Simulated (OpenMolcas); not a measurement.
## Run report: Cr⁴⁺, multiconfigurational calculation

Cr⁴⁺, among 6 point charges of −1.5 e at 1.9 Å, tetragonal octahedron (D4h), axial distortion 1.01, whose field is part of the energies. Computed at this level: state-averaged CASSCF, active space 2 electrons in the shell 3d, basis ANO-RCC-VDZP, DKH2 scalar Hamiltonian, spin-orbit coupling by RASSI with atomic mean-field integrals (OpenMolcas).

**The input**
```
&GATEWAY
Coord
1

Cr 0.0 0.0 0.0
Basis=ANO-RCC-VDZP
Group=XYZ
NoMove
AngMom=0.0 0.0 0.0
AMFI
XField
3 Angstrom 0
1.900000 0.000000 0.000000 -1.500000
0.000000 1.900000 0.000000 -1.500000
0.000000 0.000000 1.919000 -1.500000
&SEWARD
&RASSCF
FileOrb=start.orb
Symmetry=1
Spin=3
nActEl=2 0 0
Inactive=3 6
Ras2=5 0
CIRoot=10 10 1
SDav=10
CIMx=300
Iter=120 100
PrWF=0.3
OrbListing=Nothing
MaxOrb=0
>>> COPY $Project.JobIph JOB001
&RASSCF
FileOrb=start.orb
Symmetry=1
Spin=1
nActEl=2 0 0
Inactive=3 6
Ras2=5 0
CIRoot=15 15 1
SDav=15
CIMx=300
Iter=120 100
PrWF=0.3
OrbListing=Nothing
MaxOrb=0
>>> COPY $Project.JobIph JOB002
&RASSI
NrOfJobIphs=2 10 15
1 2 3 4 5 6 7 8 9 10
1 2 3 4 5 6 7 8 9 10 11 12 13 14 15
IphNames
JOB001
JOB002
EJob
SpinOrbit
DIPRint=1.0
SOCoupling=1000.0
Subsets=2
Property=9
'ANGMOM' 1 'ANGMOM' 2 'ANGMOM' 3 'MLTPL  1' 1 'MLTPL  1' 2 'MLTPL  1' 3
'AMFI' 1 'AMFI' 2 'AMFI' 3
SOProperty=3
'ANGMOM' 1 'ANGMOM' 2 'ANGMOM' 3
```

The file start.orb holds starting orbitals from an earlier step. A driver script formed the levels outside the program, from RASSI's spin-orbit matrix and the active-space energies, averaged over the components of each term or state.

Hardware: 1 thread of Arm Neoverse V1, 24 GiB of memory available, shared host.

Command:
```bash
OMP_NUM_THREADS=1 MOLCAS_MEM=1689 MOLCAS_PROJECT=a pymolcas a.inp > a.log  # once for each step of the input, in one work folder
```

**Output (extracts)**
```
--- SEWARD ---
Basis set label: CR.ANO-RCC...5S4P2D1F.

      Electronic valence basis set:
      ------------------
      Associated Effective Charge  24.000000 au
      Associated Actual Charge     24.000000 au
      Nuclear Model: Point charge

      Shell  nPrim  nBasis  Cartesian Spherical Contaminant
         s      21       5        X
         p      15       4        X
         d      10       2                 X
         f       6       1                 X
                  Relativistic Douglas-Kroll-Hess integrals:
                    - DKH order of Hamiltonian: 2
                    - DKH order of Properties : 0
                  Atomic mean-field integrals
--- RASSCF ---
Wave function specifications:
      -----------------------------

      Number of closed shell electrons          18
      Number of electrons in active shells       2
      Max number of holes in RAS1 space          0
      Max nr of electrons in RAS3 space          0
      Number of inactive orbitals                9
      Number of active orbitals                  5
      Number of secondary orbitals              20
      Spin quantum number                      1.0
      State symmetry                             1
Orbital specifications:
      -----------------------

      Symmetry species                           1   2
                                                ag  au
      Frozen orbitals                            0   0
      Inactive orbitals                          3   6
      Active orbitals                            5   0
      RAS1 orbitals                              0   0
      RAS2 orbitals                              5   0
      RAS3 orbitals                              0   0
      Secondary orbitals                         7  13
      Deleted orbitals                           0   0
      Number of basis functions                 15  19
      Number of CSFs                            10
      Number of root(s) required                10
      Iter CI   SX   CI       RASSCF       Energy    max ROT     max BLB   max BLB  Level Ln srch  Step   QN
          iter iter root      energy       change     param      element    value   shift minimum  type update
 Nr of preliminary CI iterations:   1
      Total energies have been shifted. Add                -1000.00 au
        1   1    6    0   -55.52348536    0.00E+00   2.97E-01*   4  10 2 -5.95E-01*  0.00   0.00    SX    NO
        2   1    5    0   -55.95408518   -4.31E-01*  3.31E-02    6  12 2  1.78E-01*  0.10   0.00    SX    NO
        3   1    5    0   -55.96581952   -1.17E-02*  2.31E-02    4  10 2 -2.55E-02*  0.04   0.00    SX    NO
        4   1    5    0   -55.96673297   -9.13E-04* -8.62E-03    6  12 2  1.33E-02*  0.06   0.00    SX    NO
        5   1    4    0   -55.96687854   -1.46E-04*  2.47E-03    4  10 2 -5.03E-03*  0.05   0.72    QN   YES
        6   1    3    0   -55.96690549   -2.70E-05* -8.13E-05    1  10 2  3.20E-05   0.05   1.01    QN   YES
        7   1    3    0   -55.96690549   -2.28E-09  -3.97E-05    6   9 1  1.23E-05   0.05   0.76    QN   YES
      Convergence after  7 iterations
        8   1    3    0   -55.96690549   -4.50E-10  -3.97E-05    6  12 2  2.30E-06   0.05   0.76    QN   YES
      Natural orbitals and occupation numbers for root  1
      sym 1:   0.149902   0.850098   0.000000   0.850098   0.149902
      Natural orbitals and occupation numbers for root  2
      sym 1:   0.934404   0.065596   0.065596   0.934404   0.000000
      Natural orbitals and occupation numbers for root  3
      sym 1:   0.934404   0.934404   0.000000   0.065596   0.065596
::    RASSCF root number  1 Total energy:  -1056.00190598
::    RASSCF root number  2 Total energy:  -1056.00155610
::    RASSCF root number  3 Total energy:  -1056.00155610
::    RASSCF root number  4 Total energy:  -1055.99045104
::    RASSCF root number  5 Total energy:  -1055.99016016
::    RASSCF root number  6 Total energy:  -1055.99016016
::    RASSCF root number  7 Total energy:  -1055.97630663
::    RASSCF root number  8 Total energy:  -1055.90612571
::    RASSCF root number  9 Total energy:  -1055.90612571
::    RASSCF root number 10 Total energy:  -1055.90470735
--- RASSCF ---
Wave function specifications:
      -----------------------------

      Number of closed shell electrons          18
      Number of electrons in active shells       2
      Max number of holes in RAS1 space          0
      Max nr of electrons in RAS3 space          0
      Number of inactive orbitals                9
      Number of active orbitals                  5
      Number of secondary orbitals              20
      Spin quantum number                      0.0
      State symmetry                             1
Orbital specifications:
      -----------------------

      Symmetry species                           1   2
                                                ag  au
      Frozen orbitals                            0   0
      Inactive orbitals                          3   6
      Active orbitals                            5   0
      RAS1 orbitals                              0   0
      RAS2 orbitals                              5   0
      RAS3 orbitals                              0   0
      Secondary orbitals                         7  13
      Deleted orbitals                           0   0
      Number of basis functions                 15  19
      Number of CSFs                            15
      Number of root(s) required                15
      Iter CI   SX   CI       RASSCF       Energy    max ROT     max BLB   max BLB  Level Ln srch  Step   QN
          iter iter root      energy       change     param      element    value   shift minimum  type update
 Nr of preliminary CI iterations:   1
      Total energies have been shifted. Add                -1000.00 au
        1   1    4    0   -55.88195606    0.00E+00  -1.77E-02    7  14 1 -8.48E-03*  0.05   0.00    SX    NO
        2   1    4    0   -55.88252319   -5.67E-04*  4.42E-03    5  11 2 -8.55E-03*  0.04   0.00    SX    NO
        3   1    4    0   -55.88257037   -4.72E-05* -1.96E-03    5  11 2  2.85E-03*  0.04   0.00    SX    NO
        4   1    4    0   -55.88257767   -7.30E-06* -7.63E-04    5  11 2 -1.17E-03*  0.04   0.00    SX    NO
        5   1    4    0   -55.88257882   -1.15E-06* -2.18E-04    5  11 2  4.63E-04*  0.04   0.72    QN   YES
        6   1    2    0   -55.88257903   -2.15E-07*  3.66E-06    6   9 1  7.46E-07   0.04   1.00    QN   YES
        7   1    2    0   -55.88257903   -2.96E-12   1.32E-06    6   9 1 -4.28E-07   0.04   0.68    QN   YES
      Convergence after  7 iterations
        8   1    2    0   -55.88257903   -1.59E-12   1.32E-06    3  10 1 -3.77E-08   0.04   0.68    QN   YES
      Natural orbitals and occupation numbers for root  1
      sym 1:   0.382526   0.617474  -0.000000   0.617474   0.382526
      Natural orbitals and occupation numbers for root  2
      sym 1:   0.712323   0.712323   0.287677   0.287677  -0.000000
      Natural orbitals and occupation numbers for root  3
      sym 1:   0.712323   0.287677   0.287677   0.712323   0.000000
::    RASSCF root number  1 Total energy:  -1055.92537890
::    RASSCF root number  2 Total energy:  -1055.92488281
::    RASSCF root number  3 Total energy:  -1055.92488281
::    RASSCF root number  4 Total energy:  -1055.92086208
::    RASSCF root number  5 Total energy:  -1055.92018377
::    RASSCF root number  6 Total energy:  -1055.88481004
::    RASSCF root number  7 Total energy:  -1055.88438571
::    RASSCF root number  8 Total energy:  -1055.88438571
::    RASSCF root number  9 Total energy:  -1055.87781780
::    RASSCF root number 10 Total energy:  -1055.87781780
::    RASSCF root number 11 Total energy:  -1055.87622980
::    RASSCF root number 12 Total energy:  -1055.87602256
::    RASSCF root number 13 Total energy:  -1055.87409159
::    RASSCF root number 14 Total energy:  -1055.87334431
::    RASSCF root number 15 Total energy:  -1055.71358978
--- RASSI ---
SPIN-FREE ENERGIES:
  (Shifted by EMIN (a.u.) =      -1056.0019059833)

 SF State       Relative EMIN(au)   Rel lowest level(eV)    D:o, cm**(-1)      L_eff

     1             0.0000000000        0.0000000000              0.0000         3.0
     2             0.0003498810        0.0095207458             76.7900         3.0
     3             0.0003498810        0.0095207458             76.7900         3.0
     4             0.0114549425        0.3117048645           2514.0693         3.0
     5             0.0117458240        0.3196201524           2577.9104         3.0
     6             0.0117458240        0.3196201524           2577.9104         3.0
     7             0.0255993526        0.6965938711           5618.4085         3.0
    11             0.0765270807        2.0824079513          16795.7528         2.1
    12             0.0770231766        2.0959074083          16904.6333         2.1
    13             0.0770231766        2.0959074083          16904.6333         2.1
    14             0.0810439023        2.2053169288          17787.0806         2.3
    15             0.0817222119        2.2237746739          17935.9523         2.3
     8             0.0957802734        2.6063140153          21021.3402         1.0
     9             0.0957802734        2.6063140153          21021.3402         1.0
    10             0.0971986357        2.6449096174          21332.6347         1.0
    16             0.1170959422        3.1863429120          25699.5888         3.9
    17             0.1175202761        3.1978896248          25792.7193         3.9
    18             0.1175202761        3.1978896248          25792.7193         3.9
    19             0.1240881834        3.3766114884          27234.2083         4.0
    20             0.1240881834        3.3766114884          27234.2083         4.0
    21             0.1256761785        3.4198230353          27582.7329         3.9
    22             0.1258834229        3.4254624430          27628.2178         4.0
    23             0.1278143887        3.4780066991          28052.0158         3.8
    24             0.1285616752        3.4983414004          28216.0263         3.9
    25             0.2883162067        7.8454836601          63278.0932         0.2
     Dipole printing threshold changed to   1.00000000E+00
Eigenvalues of complex Hamiltonian:
   -----------------------------------
  (Shifted by EMIN (a.u.) =      -1056.0019059833)

 SO State       Relative EMIN(au)   Rel lowest level(eV)    D:o, cm**(-1)     J-value

     1            -0.0016280495        0.0000000000              0.0000         2.2
     2            -0.0013081405        0.0087051680             70.2119         1.7
     3            -0.0012285686        0.0108704294             87.6759         2.3
     4            -0.0012285686        0.0108704294             87.6759         2.3
     5            -0.0009563081        0.0182790164            147.4302         2.0
     6             0.0011494373        0.0755792655            609.5879         2.9
     7             0.0011494373        0.0755792655            609.5879         2.9
     8             0.0012192720        0.0774795647            624.9148         2.4
     9             0.0025108376        0.1126248559            908.3807         3.2
    10             0.0108788639        0.3403304525           2744.9502         2.4
    11             0.0110350341        0.3445800586           2779.2256         2.4
    12             0.0110350341        0.3445800586           2779.2256         2.4
    13             0.0111066719        0.3465294229           2794.9483         2.4
    14             0.0121627219        0.3752660069           3026.7245         3.0
    15             0.0121627219        0.3752660069           3026.7245         3.0
    16             0.0123681857        0.3808569623           3071.8186         3.2
    17             0.0123858675        0.3813381091           3075.6993         2.3
    18             0.0126408419        0.3882763168           3131.6597         2.6
    19             0.0259005705        0.7490919130           6041.8337         2.7
    20             0.0259005705        0.7490919130           6041.8337         2.7
    21             0.0259028178        0.7491530647           6042.3270         3.0
    22             0.0763957515        2.1231357856          17124.2450         1.2
    23             0.0768890553        2.1365592676          17232.5126         1.8
    24             0.0768890553        2.1365592676          17232.5126         1.8
    25             0.0807916492        2.2427542576          18089.0330         1.5
    26             0.0814697126        2.2612053027          18237.8507         2.1
    27             0.0945153107        2.6161941108          21101.0285         0.2
    28             0.0950150223        2.6297919546          21210.7026         1.0
    29             0.0954755659        2.6423239858          21311.7802         0.8
    30             0.0954755659        2.6423239858          21311.7802         0.8
    31             0.0967562924        2.6771743281          21592.8672         1.0
    32             0.0968380863        2.6794000541          21610.8189         1.0
    33             0.0977160380        2.7032903375          21803.5070         1.7
    34             0.0977160380        2.7032903375          21803.5070         1.7
    35             0.0979179930        2.7087858128          21847.8310         2.0
    36             0.1171291910        3.2315491409          26064.2016         3.5
    37             0.1175523989        3.2430652163          26157.0850         3.0
    38             0.1175523989        3.2430652163          26157.0850         3.0
    39             0.1241082919        3.4214601520          27595.9372         3.7
    40             0.1241082919        3.4214601520          27595.9372         3.7
    41             0.1257013840        3.4648103973          27945.5805         3.8
Weights of the five most important spin-orbit-free states for each spin-orbit state.

 SO State  Total energy (au)           Spin-free states, spin, and weights
 -------------------------------------------------------------------------------------------------------
    1        -0.001628       1 1.0  0.6687    3 1.0  0.1483    2 1.0  0.1483    5 1.0  0.0170    6 1.0  0.0170
    2        -0.001308       2 1.0  0.4805    3 1.0  0.4805    4 1.0  0.0257    6 1.0  0.0063    5 1.0  0.0063
    3        -0.001229       1 1.0  0.5610    3 1.0  0.2299    2 1.0  0.1936    4 1.0  0.0069    5 1.0  0.0043
    4        -0.001229       1 1.0  0.5610    2 1.0  0.2299    3 1.0  0.1936    4 1.0  0.0069    6 1.0  0.0043
    5        -0.000956       2 1.0  0.4918    3 1.0  0.4918    6 1.0  0.0080    5 1.0  0.0080   11 0.0  0.0004
    6         0.001149       2 1.0  0.5561    1 1.0  0.4232    4 1.0  0.0112    5 1.0  0.0069    3 1.0  0.0021
    7         0.001149       3 1.0  0.5561    1 1.0  0.4232    4 1.0  0.0112    6 1.0  0.0069    2 1.0  0.0021
    8         0.001219       3 1.0  0.4908    2 1.0  0.4908    6 1.0  0.0092    5 1.0  0.0092   22 0.0  0.0001
    9         0.002511       3 1.0  0.3453    2 1.0  0.3453    1 1.0  0.3090   21 0.0  0.0001    6 1.0  0.0001
   10         0.010879       4 1.0  0.3923    5 1.0  0.3038    6 1.0  0.3038    3 1.0  0.0001    2 1.0  0.0001
   11         0.011035       4 1.0  0.5962    6 1.0  0.3638    7 1.0  0.0218    3 1.0  0.0099    1 1.0  0.0051
   12         0.011035       4 1.0  0.5962    5 1.0  0.3638    7 1.0  0.0218    2 1.0  0.0099    1 1.0  0.0051
```

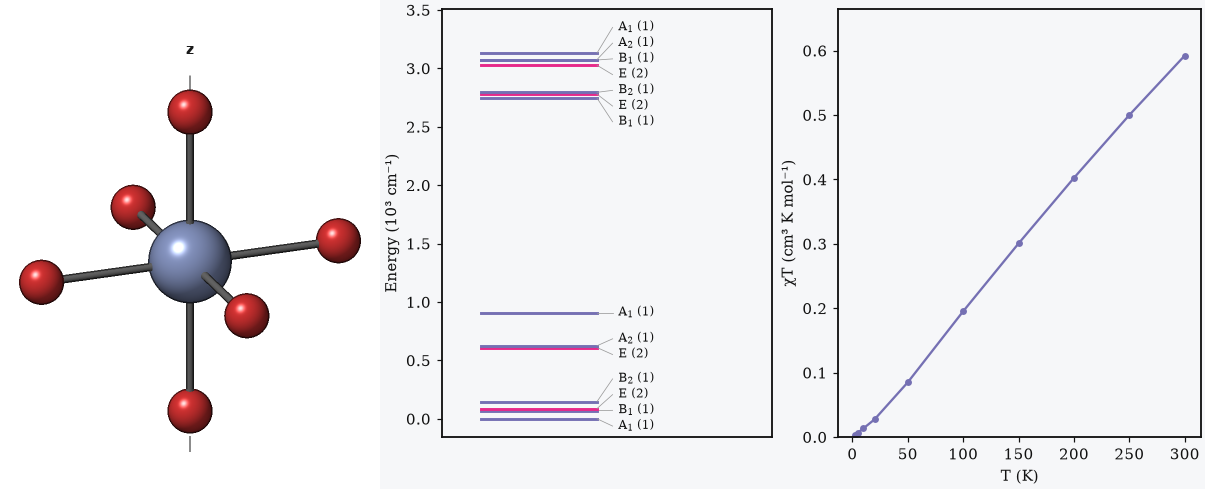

Fig. 1: Cr⁴⁺ (3d²) among 6 point charges of −1.5 e at 1.9 Å, arranged as: tetragonal octahedron (D4h), axial distortion 1.01, with its levels and susceptibility. Labels give the representation in O, Td, D4 or D3 as the site allows (double group for half-integer spin) where it could be assigned and, in brackets, the degeneracy; spin-free states, where drawn, share the zero of the spin-orbit levels. Powder susceptibility by Van Vleck's formula. The ground level is A₁, non-degenerate, 100 % from states of spin multiplicity 3. The next level lies at 70 cm⁻¹ (B₁). χT is close to 0 cm³ K mol⁻¹ at 2 K and 0.592 at 300 K, an effective moment of 2.18 μB.

**Results in brief**

- outcome: converged
- energy of the lowest spin-free term: −1056.00191 hartree
- energy of the lowest spin-orbit level: −1056.00353 hartree
- largest spread among components of a term: 0.0 cm⁻¹
- wall time: 5 s

**Remarks**

Without dynamic correlation the splittings between terms come out too large, often by 20 to 50 %. To bear in mind: point charges lack covalency, field too small at true ligand charges.
